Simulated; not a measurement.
# Lattice dynamics of MgO (Periclase, Fm-3m), part 3 of 3

How does MgO (Periclase, Fm-3m) vibrate, and is this structure a minimum?

DFT PBEsol, scalar-relativistic, plane waves, PAW.

So far. Step 3 (Relaxing to small forces for the phonons): The forces vanish by symmetry and the pressure is -0.009 GPa, within the tolerances set. The cell now holds 9.35 Å³/atom. Step 4 (Zone-centre response): Before it was imposed, the acoustic sum rule was missed by 2.1e-4 eV/Å² and the charge sum rule by 7.6e-4 e. Small misses are needed for a sound result but don't prove that mesh and cutoff are converged. The lowest optical mode is real, 388 cm⁻¹. The relaxed cell has a = 4.214 Å (conventional setting).

The database entry behind the starting cell differs from later determinations by our own check (about 0.1 % long), so it need not match the best structure at ambient conditions.

**5. Phonons on a q mesh (continued)**

The phonon density of states has structure finer than the step of the table below, so its rows give means over 50 cm⁻¹, whole bins alone (the curve runs from 5 to 695 cm⁻¹). Peaks (cm⁻¹: height): 285.0: 0.0255, 405.0: 0.0383, 535.0: 0.0113.

Tetrahedra on a 28×28×28 mesh, mean over bins of 10 cm-1. Interpolated from a 4×4×4 q mesh. The phonon density of states by wavenumber; means over each step:

| wavenumber (cm⁻¹) | phonon density of states (1/cm⁻¹/cell) |
| --- | --- |
| 50 | 1.8e-4 |
| 100 | 7.5e-4 |
| 150 | 0.00195 |
| 200 | 0.00441 |
| 250 | 0.0115 |
| 300 | 0.0176 |
| 350 | 0.0139 |
| 400 | 0.0314 |
| 450 | 0.0153 |
| 500 | 0.00687 |
| 550 | 0.00855 |
| 600 | 0.00447 |
| 650 | 0.00267 |

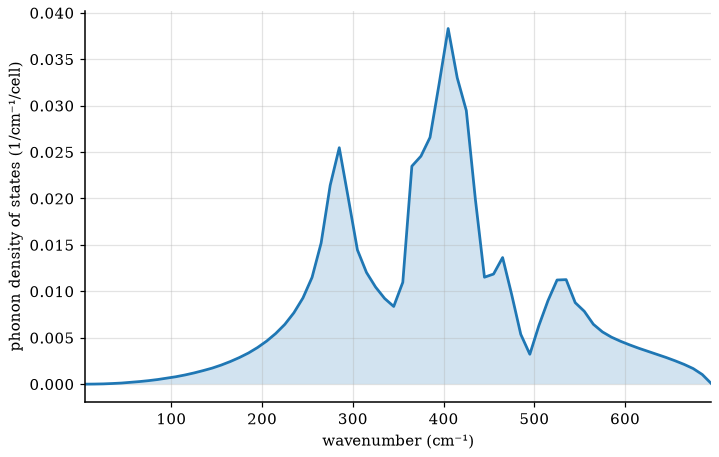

Phonon density of states, plotted against wavenumber.

The partial phonon density of states has structure finer than the step of the table below, so its rows give means over 50 cm⁻¹, whole bins alone (the curve runs from -10 to 722 cm⁻¹). Peaks (cm⁻¹: height): Mg 284.6: 0.0217, 404.3: 0.0176; O 399.7: 0.0198, 528.6: 0.0106.

Phonopy on the run's constants, 21x21x21 mesh, Gaussian sigma 5.2 cm-1. Interpolated from a 4×4×4 q mesh. Partial phonon density of states against wavenumber; means over each step; values in 1/cm⁻¹/cell:

| wavenumber (cm⁻¹) | Mg | O |
| --- | --- | --- |
| 50 | 1.2e-4 | 7.8e-5 |
| 100 | 4.7e-4 | 2.8e-4 |
| 150 | 0.00130 | 6.9e-4 |
| 200 | 0.00312 | 0.00125 |
| 250 | 0.00959 | 0.00193 |
| 300 | 0.0158 | 0.00169 |
| 350 | 0.00759 | 0.00640 |
| 400 | 0.0124 | 0.0188 |
| 450 | 0.00439 | 0.0110 |
| 500 | 0.00136 | 0.00563 |
| 550 | 0.00115 | 0.00735 |
| 600 | 0.00147 | 0.00301 |
| 650 | 0.00103 | 0.00164 |

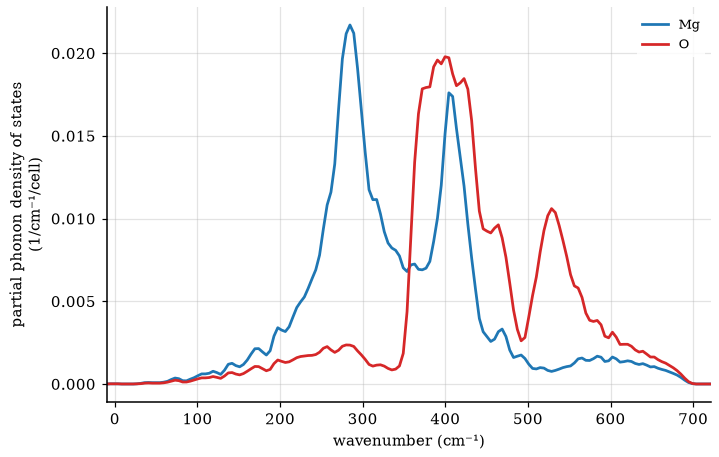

Partial phonon density of states against wavenumber.

Second derivatives of the energy by pair, one row for each kind of neighbour of each atom listed. Each entry sums the pair over the periodic images of the supercell that the q mesh stands for, and in a polar crystal it holds the long-range dipole part too. Force constants by pair, by row:

| atom | neighbour | distance (Å) | third of the trace (eV/Å²) | along the pair's line (eV/Å²) |
| --- | --- | --- | --- | --- |
| Mg1 | itself | 0 | 11.43 | – |
| Mg1 | O | 2.107 | -1.384 | -1.409 |
| Mg1 | Mg | 2.98 | -0.1717 | -2.145 |
| Mg1 | O | 3.65 | -0.0293 | 0.6002 |
| Mg1 | Mg | 4.214 | -0.2604 | -0.7897 |
| Mg1 | O | 4.712 | 0.0699 | 0.4162 |
| Mg1 | Mg | 5.161 | -0.0442 | -0.2881 |
| Mg1 | Mg | 5.96 | -0.0027 | -0.2937 |
| Mg1 | O | 6.321 | 0.0737 | 0.1403 |
| O2 | itself | 0 | 11.6 | – |
| O2 | Mg | 2.107 | -1.384 | -1.409 |
| O2 | O | 2.98 | -0.2963 | -1.745 |
| O2 | Mg | 3.65 | -0.0293 | 0.6002 |
| O2 | O | 4.214 | -0.0131 | -0.3443 |
| O2 | Mg | 4.712 | 0.0699 | 0.4162 |
| O2 | O | 5.161 | -0.0484 | -0.2692 |
| O2 | O | 5.96 | -0.1306 | -0.4975 |
| O2 | Mg | 6.321 | 0.0737 | 0.1403 |

Harmonic thermodynamic functions per atom, from the density of states. Interpolated from a 4×4×4 q mesh. Thermodynamic functions, by row:

| T (K) | F_vib (meV/atom) | S (J/mol-atom/K) | C_V (J/mol-atom/K) |
| --- | --- | --- | --- |
| 0 | 72.23 | 0 | 0 |
| 50 | 72.21 | 0.13 | 0.467 |
| 100 | 71.89 | 1.4 | 4.229 |
| 200 | 67.51 | 7.462 | 13.71 |
| 300 | 56.29 | 14.09 | 18.68 |
| 400 | 38.63 | 19.83 | 21.09 |
| 500 | 15.49 | 24.69 | 22.36 |
| 600 | -12.3 | 28.83 | 23.1 |
| 700 | -44.09 | 32.43 | 23.57 |
| 800 | -79.38 | 35.6 | 23.88 |
| 900 | -117.8 | 38.43 | 24.1 |
| 1000 | -158.9 | 40.98 | 24.25 |

Harmonic mean-square displacement, third of the trace. Interpolated from a 4×4×4 q mesh. Mean square displacements, by row:

| T (K) | Mg1 U_eq (Å²) | O2 U_eq (Å²) |
| --- | --- | --- |
| 0 | 0.00223 | 0.00264 |
| 100 | 0.0024 | 0.00277 |
| 300 | 0.00402 | 0.00405 |
| 600 | 0.00726 | 0.00695 |

Symmetry leaves 8 wavevectors to solve. The lowest mode among them, the acoustic zeros apart, lies at q = (0, 0, 0.25) and is real, 179 cm⁻¹.

**6. Results**

| Property | Result |
| --- | --- |
| space group after relaxation (within 0.01 Å) | Fm-3m |
| volume per atom | 9.35 Å³ |
| gap on the k-mesh | 4.62 eV |
| highest optical mode at the zone centre (no LO-TO term) | 388 cm⁻¹ |
| top of the zone-centre spectrum with the field | 692 cm⁻¹ |
| lowest optical zone-centre mode | 388 cm⁻¹ |
| mean high-frequency dielectric constant | 3.25 |
| mean static dielectric constant | 10.4 |
| largest Born charge (third of the trace) | 1.98 e |
| lowest mode on the q mesh (acoustic modes at Γ apart) | 179 cm⁻¹ |
| highest frequency on the path or at a solved wavevector | 692 cm⁻¹ |
| zero-point energy per atom | 72.2 meV |
| heat capacity at 300 K | 18.7 J/(mol atoms K) |
| vibrational entropy at 300 K | 14.1 J/(mol atoms K) |
| Debye temperature (second moment) | 751 K |
| imaginary modes on the 4×4×4 q mesh | none |

The structure is a minimum as far as tested: no mode is imaginary at the 8 irreducible wavevectors of the 4×4×4 mesh, and the softest away from the acoustic zeros lies at 179 cm⁻¹. Without the field, the optical modes at Γ form one degenerate level at 388 cm⁻¹. With the macroscopic field of the longitudinal modes the top of the zone-centre spectrum lies at 692 cm⁻¹, against 388 cm⁻¹ without it. Lattice motion raises the mean dielectric constant from 3.246 to 10.36. The strongest infrared line is at 388 cm⁻¹. These are harmonic frequencies at zero temperature: anharmonic shifts, linewidths and thermal expansion are left out.

Comparison with the measured values:

```
                                      quantity  measured      PBEsol, PAW
                        lattice constant a (Å)     4.212   4.214 (+0.1 %)
                     band gap (least gap) (eV)      7.83  4.62 (-3.21 eV)
                       ε∞ (mean of the tensor)      2.95   3.25 (+10.0 %)
infrared mode, TO phonon at Gamma (T1u) (cm⁻¹)     396.5     388 (-2.3 %)
```

Measured values from pmc:4977526 (2016), arxiv:0908.1581 (2009) and arxiv:0704.2267 (2007).

How well it matches: The lattice constant a is off by +0.1 %: good agreement. The band gap is off by -3.21 eV: a clear miss. Local and semilocal functionals usually give gaps below the measured ones. Zero-point and thermal motion shift the measured gap. The ε∞ is off by +10.0 %: fair agreement. The infrared mode is off by -2.3 %: good agreement. The grades are ours: good and fair within 0.7 and 1.5 % for the lattice constant a, 7 and 18 % for the ε∞ and 3 and 7 % for the infrared mode. For lattice constants and infrared mode the calculation has a static lattice, without zero-point motion or thermal expansion (measured at up to 295 K).

Wall times in the study that this comes from, which may hold more runs than are used here (PBEsol, MgO, 2 atoms, k-mesh 8×8×8, cutoff 420 eV), all on 4 threads of Intel Xeon Platinum 8259CL at 2.50GHz (Skylake/Cascade Lake), shared host:

| run | q-mesh | runs | wall time |
| --- | --- | --- | --- |
| cell relaxation | – | 2 | 0.96 to 1.4 s each |
| DFPT phonons | – | 1 | 6.3 s |
| DFPT phonons | 4×4×4 | 1 | 24 s |

[Logs are printed without paths, hosts, clocks, repeated set-up lines and the standing remarks that a program may print on its own settings, such as how far it seeks lower states.]

[Hosts, paths, dates, database ids (printed as entryN), source tags and the programs' standing remarks are cut or masked in the printed files.]
